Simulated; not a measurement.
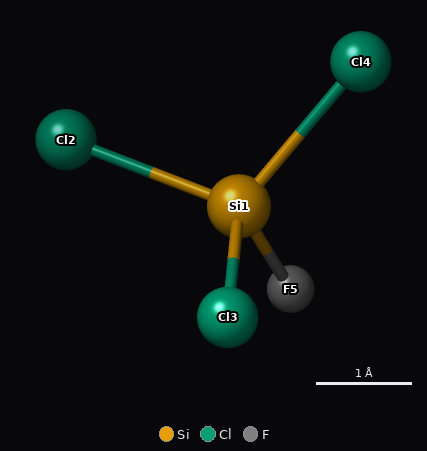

Fig. 1: The structure (ball-and-stick view, seen at a tilt; atoms are numbered from 1 in the order of the input).

**SiCl$_{3}$F: single-point calculation**

SiCl$_{3}$F, computed with RKS B97M-V/def2-TZVPP.

The geometry comes from this level: PBE0-D4/def2-TZVP.

Input file:
```yaml
crystal:
  periodic: [false, false, false]
  atoms:
    - {symbol: Si, position_ang: [-0.441714, 1.241204, -0.635976]}
    - {symbol: Cl, position_ang: [0.445131, 0.752060, -2.377228]}
    - {symbol: Cl, position_ang: [-2.108946, 0.145208, -0.358787]}
    - {symbol: Cl, position_ang: [-0.872411, 3.208448, -0.589484]}
    - {symbol: F, position_ang: [0.560480, 0.925010, 0.537114]}
basis:
  gaussian: {orbitals: def2-TZVPP}
hamiltonian: {xc: {name: B97M-V}}
```

Command:
```bash
dft run in.yaml --threads 8 --pin off --events-out ev --progress --plain --max-ram 19148MiB
```

The program's output:
```
Functional definition: B97M-V
  name "B97M-V"
  cite "Mardirossian & Head-Gordon, J. Chem. Phys. 142, 074111 (2015) doi:10.1063/1.4907719"
  cite "Becke, J. Chem. Phys. 107, 8554 (1997) doi:10.1063/1.475007"
  cite "Vydrov & Van Voorhis, J. Chem. Phys. 133, 244103 (2010) doi:10.1063/1.3521275"
  # Of w^i u^j: cxij and so on, Table III.
  parameter cx00 = 1.000
  parameter cx01 = 1.308
  parameter cx02 = 1.901
  parameter cx10 = 0.416
  parameter cx11 = 3.070
  parameter css00 = 1.000
  parameter css02 = -1.855
  parameter css10 = -5.668
  parameter css32 = -20.497
  parameter css42 = -20.364
  parameter cos00 = 1.000
  parameter cos01 = 1.573
  parameter cos03 = -6.298
  parameter cos10 = 2.535
  parameter cos32 = -6.427
  parameter b = 6.0
  parameter c = 0.01
  gx(w, u) = cx00 + cx01*u + cx02*u^2 + (cx10 + cx11*u)*w
  gss(w, u) = css00 + css02*u^2 + css10*w + (css32*w^3 + css42*w^4)*u^2
  gos(w, u) = cos00 + cos01*u + cos03*u^3 + cos10*w + cos32*w^3*u^2
  exchange = spin_sum(e_x_unif_s*gx(b97_w, b97_u_x))
  correlation = spin_sum(e_c_pw_mod_same_spin*gss(b97_w, b97_u_same))
      + integral(e_c_pw_mod_opposite_spin*gos(b97_w_opposite, b97_u_opposite)) + vv10(b, c)
1326 factors; their error is unknown
mean field evaluation 1: about -48156.7704 eV, gradient 3.6e1 eV
mean field evaluation 2: about -48153.5841 eV, gradient 6.0e1 eV
mean field evaluation 4: about -48158.7688 eV, gradient 9.6e-1 eV
mean field evaluation 8: about -48158.7762 eV, gradient 3.9e-2 eV
mean field evaluation 16: about -48158.7367 eV, gradient 3.5e-5 eV
mean field -48158.73668953 eV, -1769.8009301762 hartree, gradient 3.5e-5 eV, S^2 0.000000; 0 other end points of the search recorded, 0 dependent functions left out
reference -48158.73673687 eV, -1769.8009319157 hartree; 37, 37 occupied and 162, 162 virtual orbitals, 1326 factors
Total energy: -48158.73673687 eV, -1769.8009319157 hartree
```

Summary:

| quantity | value |
| --- | --- |
| outcome | converged |
| total energy | −48158.7367 eV |
| SCF solution under orbital rotations | stable |
| hardware | 8 threads of Arm Neoverse V2, 23 GiB of memory available, shared host |
| wall time | 2.5 s (CPU time 18 s) |
| peak memory | 0.64 GiB |
